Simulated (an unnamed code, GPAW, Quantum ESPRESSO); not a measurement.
# Bands by layer and vacuum level of monolayer T-PbI2, part 2 of 7

Wanted: the bands by layer, the work function or ionisation potential, and valence spectra of monolayer T-PbI2. Spin–orbit coupling is left out of the bands unless a step names it.

unnamed code, Quantum ESPRESSO 7.5 and GPAW 26.7.0; DFT, LDA, plane-wave PAW, default files, scalar-relativistic (the session's first sound run).

So far, gap on the k-mesh (eV): step 2 (the crystal that the slab is cut from) 2.18.

## 3. Relaxing the atoms

System of this step: PbI2. The cell holds 3 atoms: 2 I and 1 Pb. Cell: a = 4.632 Å, b = 4.632 Å, c = 18.719 Å, α = 90.0°, β = 90.0°, γ = 120.0°. It derives from PbI2. How the cell was made: sheets cut from a layered crystal; 1 sheet. Regions: L1, 1 atom (1 I); L2, 1 atom (1 Pb); L3, 1 atom (1 I). Vacuum lies along c.

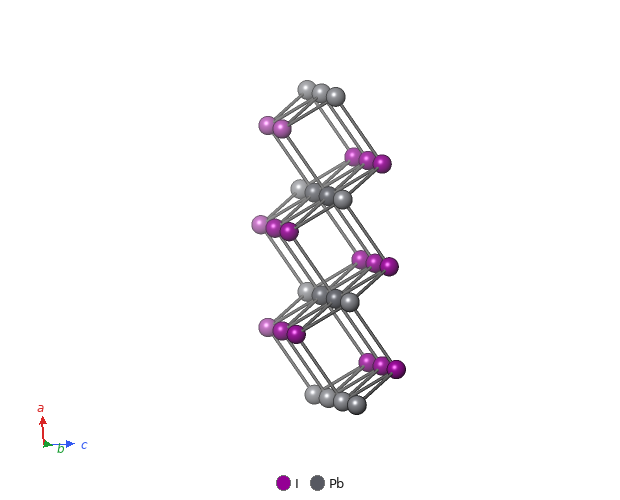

The cell of this step (iodine purple, lead dark grey). 2×2×1 cells are drawn. Some periodic images of atoms are drawn too.

The cut or typed positions aren't at rest, and spectra shift with geometry, so the relaxation comes first. A dispersion term is on. Its parameters are those fitted for PBE, a rough choice beside LDA, which binds strongly by itself.

Input file input.yaml:

```yaml
crystal:
  lattice:
    - [4.631695548, 0.0, 0.0]
    - [-2.315847774, 4.011166007, 0.0]
    - [0.0, 0.0, 18.7187663885]
  atoms:
    - { symbol: I, position: [0.0, 0.0, 0.599332571] }
    - { symbol: Pb, position: [0.666666667, 0.333333333, 0.499987271] }
    - { symbol: I, position: [0.333333333, 0.666666667, 0.400667429] }
kpoints:
  mp_grid: { grid: [6, 6, 1] }
scf:
  occupations: { method: fermi_dirac, width: 0.02 }
  n_extra_bands: 8
hamiltonian:
  xc: lda
  pseudopotentials: { kind: paw }
  dispersion: d3bj
output:
  forces: true
  write_potential: true
  volumetric_format: []
relax:
  f_tol: 0.03
  max_steps: 45
```

Launch:

```console
> dft run input.yaml --threads 8 --pin off --max-ram 14336MiB --backend cpu --events-out ev --progress --plain --runs-dir out
```

Numbers of over 12 decimals in the logs are rounded to 6 here.

What it wrote:

```text
Warning: the atoms were moved onto the symmetric positions of the space group found under crystal.symmetry.tolerance 1.0e-5 (fractional; no operation is sought that the atoms, as they stand in a round, miss by more than twice it, and no atom is moved by as much as it), and the run uses the moved positions. Before a round's move an operation carried an atom to 3.18e-4 Å from where it should land, the largest such dist [...]
Warning: the engine holds no damping parameters fitted to this dispersion correction and functional, so the run takes those fitted to pbe (hamiltonian.dispersion, under Limitations)
[...]
Crystal: 3 atoms, lattice volume = 347.767 Å³
Basis set: ecut = 420 eV, 6813 PW (Γ)
Bands: 32, of which v1, the nominal top of the filled ones, is band 24 counted from 1 (23 counted from 0)
Symmetry: 12 space group operations
[...]
k-points: 7 of 36
[...]
SCF iter   1: F=—  HF=-26316.259665 eV  |F-HF|=—  |Δ(HF+E_count)|=         —  Δρ=2.63e-3  dr2=3.17e-2  ethr=1.77e-3  ⟨swp⟩=12.4  Hψ=1447  notcnv=0
[...]
SCF iter   6: F=-26316.252811 eV  HF=-26316.252811 eV  |F-HF|=3.22e-8  |Δ(HF+E_count)|=   1.01e-6  Δρ=5.30e-6  dr2=1.72e-7  ethr=1.02e-8  ⟨swp⟩=8.7  Hψ=1576  notcnv=0
SCF 1 converged in 6 iterations: F = -26316.252811 eV  dr2 = 1.72e-7
[...]
relax step   1: F+E_penalty+E_count = -26316.25281087 eV  Δ(F+E_penalty+E_count) = +0.000e0 eV  max|allowed force component| = 4.061e-1 eV/Å  Δτ_max = 0.0000 Å  (6 SCF iters, dr2 threshold 2.25e-5 eV, accepted)
[...]
iter 1 solved again at ethr=4.41e-5 eV; its pass at ethr=3.10e-3 eV (dr2=2.12e-2 eV) is discarded
SCF iter   1: F=—  HF=-26316.309328 eV  |F-HF|=—  |Δ(HF+E_count)|=         —  Δρ=2.07e-3  dr2=2.75e-2  ethr=4.41e-5  ⟨swp⟩=2.0  Hψ=1033  notcnv=0  defer=18
eigensolver tolerance schedule calibrated: the retry pair's looser diagonalisation under-reported the residual by θ = 0.23 (0.12/decade); ethr = c·dr2/N_el runs at the constant in force after the calibration composes with the one it found (an armed cap, an earlier calibration), c = 6.5e-2
[...]
SCF iter   2: F=—  HF=-26316.302898 eV  |F-HF|=—  |Δ(HF+E_count)|=   6.43e-3  Δρ=9.64e-4  dr2=3.54e-3  ethr=3.74e-5  ⟨swp⟩=4.3  Hψ=425  notcnv=0  defer=18
[...]
SCF iter   5: F=-26316.302088 eV  HF=-26316.302088 eV  |F-HF|=1.24e-7  |Δ(HF+E_count)|=   2.53e-6  Δρ=1.64e-5  dr2=6.61e-7  ethr=1.40e-8  ⟨swp⟩=11.7  Hψ=1849  notcnv=0
SCF 2 converged in 5 iterations: F = -26316.302088 eV  dr2 = 6.61e-7
relax step   2: F+E_penalty+E_count = -26316.30208793 eV  Δ(F+E_penalty+E_count) = -4.928e-2 eV  max|allowed force component| = 5.873e-2 eV/Å  Δτ_max = 0.1378 Å  (5 SCF iters, dr2 threshold 1.03e-5 eV, accepted)
SCF iter   1: F=—  HF=-26316.303058 eV  |F-HF|=—  |Δ(HF+E_count)|=         —  Δρ=2.62e-4  dr2=4.00e-4  ethr=9.90e-6  ⟨swp⟩=5.4  Hψ=647  notcnv=0  defer=19
[...]
SCF iter   5: F=-26316.303041 eV  HF=-26316.303041 eV  |F-HF|=1.64e-9  |Δ(HF+E_count)|=   9.10e-8  Δρ=2.99e-6  dr2=1.64e-8  ethr=2.08e-10  ⟨swp⟩=10.0  Hψ=1459  notcnv=0
SCF 3 converged in 5 iterations: F = -26316.303041 eV  dr2 = 1.64e-8
relax step   3: F+E_penalty+E_count = -26316.30304103 eV  Δ(F+E_penalty+E_count) = -9.531e-4 eV  max|allowed force component| = 5.943e-3 eV/Å  Δτ_max = 0.0181 Å  (5 SCF iters, accepted)
NSCF: frozen V_eff on 7 k-points
the band table was solved once a step of the walk had ended and its energy, with any forces and stress, was formed, with the checks that follow a solve (1391 applications of the Hamiltonian). They found nothing against the state; the energy, forces and stress were not computed again (output.eigenvalues in the input reference)
WARN: The output density's exchange-correlation potential varies sharply where the density is thin. Do not read a vacuum level from v_tot or v_xc, or from such a field of the output density. On a cell that repeats whose density bears no net charge and no dipole along the vacuum's axis use v_es (v_loc + v_h of the components); under efield.dipole_correction with no amplitude use v_es + v_field, which holds any externa [...]
SCF converged after 5 iterations
Free energy (F): -26316.303041 eV
[...]
Internal energy: -26316.303041 eV  (E = F + TS)
E sigma→0 (E₀):  -26316.303041 eV
Fermi energy:    -1.418325 eV
[...]
--- Forces (eV/Å), atoms counted from 1 ---
  atom   1  I     -0.00000000     0.00000000    -0.00594299
  atom   2  Pb    -0.00000000    -0.00000000     0.00000000
  atom   3  I      0.00000000    -0.00000000     0.00594299
  max |Σ_I F_I| component: 4.63e-18 eV/Å
--- Band table (eV; the first three rows and the last of 7) ---
  k-point 0: bands = [... 20 lower, -3.3933, -3.2161, -3.2161, -3.0177, -0.3290, 0.8128, 0.8128, 3.1986, ... 4 higher]
  k-point 1: bands = [... 20 lower, -3.7147, -3.3549, -3.1392, -2.5980, 0.2471, 0.9894, 1.1211, 3.6120, ... 4 higher]
  k-point 2: bands = [... 20 lower, -4.1572, -3.2859, -3.1819, -2.8296, 0.5929, 1.5919, 1.9129, 3.4309, ... 4 higher]
  k-point 6: bands = [... 20 lower, -4.7520, -3.3393, -3.3393, -2.5382, 1.6985, 1.6985, 2.0667, 4.3642, ... 4 higher]
--- Relaxed structure (3 steps of the walk, 3 accepted, 0 SCFs on fresh bases) ---
  F+E_penalty+E_count = -26316.30304103 eV   max|allowed force component| = 5.943e-3 eV/Å
  atoms:
    - { symbol: I, position: [0, 0, 0.592935] }
    - { symbol: Pb, position: [0.666667, 0.333333, 0.499995757] }
    - { symbol: I, position: [0.333333, 0.666667, 0.407056] }
```

Elapsed: 2 s, on 8 threads of AMD EPYC 7B13 (Zen 3), shared host; peak memory 0.75 GiB.

The steps of the relaxation:

| step | energy less that of the first step (eV) | largest force component (eV/Å) |
| --- | --- | --- |
| 1 | 0.0000 | 0.4061 |
| 2 | -0.0493 | 0.0587 |
| 3 | -0.0502 | 0.0059 |

The run keeps the 12 symmetry operations that it works with, so distortions that break them were not tested.

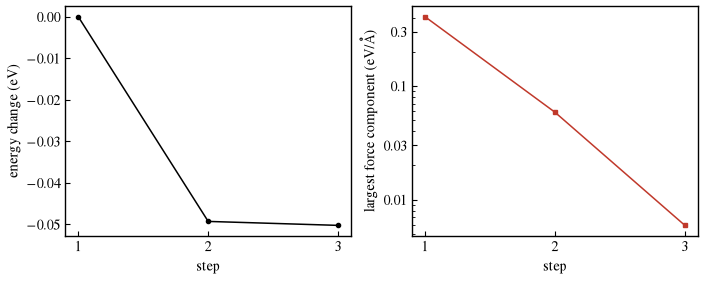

Energy and largest force along the relaxation.

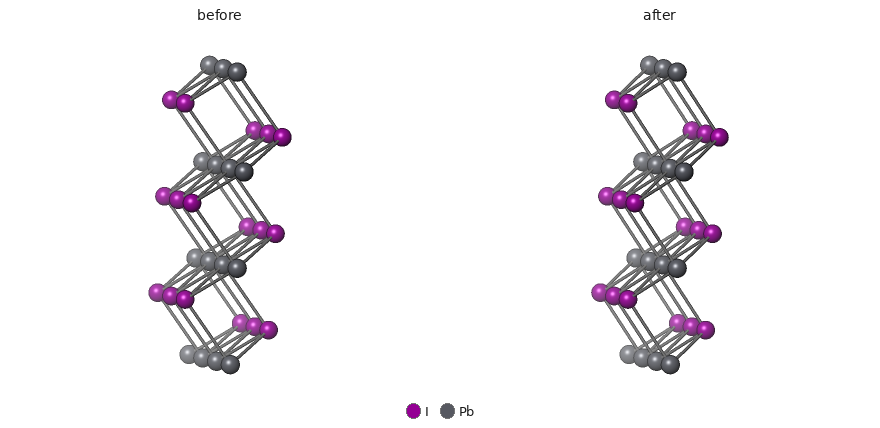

Before and after, at one scale.

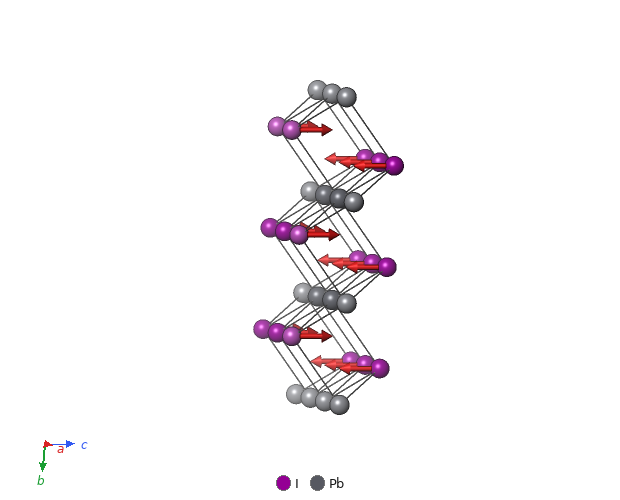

Displacements in the relaxation, exaggerated; the longest in the cell stands for 0.12 Å. 2×2×1 cells are drawn. Some periodic images of atoms are drawn too.

The atoms that moved most (Å):

| atom | dx | dy | dz | length |
| --- | --- | --- | --- | --- |
| I1 | 0.000 | 0.000 | -0.120 | 0.120 |
| I3 | 0.000 | 0.000 | 0.120 | 0.120 |

The relaxed structure:

```xyz
3
Lattice="4.6317 0.0000 0.0000 -2.3158 4.0112 0.0000 0.0000 0.0000 18.7188" Properties=species:S:1:pos:R:3
I     0.0000    0.0000   11.0990
Pb    2.3158    1.3371    9.3593
I     0.0000    2.6741    7.6196
```

This step gave:

| Quantity | Value |
| --- | --- |
| free energy | -26316.3030 eV |
| Fermi energy | -1.418 eV |
| gap on the k-mesh | 2.209 eV |
| ionisation potential, upper face | 6.563 eV |
| upper vacuum level less the lowest empty level (Kohn–Sham affinity) | 4.354 eV |
| ionisation potential, lower face | 6.563 eV |

The relaxation ends 17 meV an atom lower, with a largest force component of 0.0059 eV/Å.

(Continued in part 3 of 7.)

[Logs are printed without paths, hosts, clocks, repeated set-up lines and the standing remarks that a program may print on its own settings, such as how far it seeks lower states.]

[Hosts, paths, dates, database ids (printed as entryN), source tags and the programs' standing remarks are cut or masked in the printed files.]

[Maps of the electrostatic potential energy from the unnamed code leave out the sawtooth potential of an applied field or a dipole correction, so their vacuum need not be flat; work functions include it.]
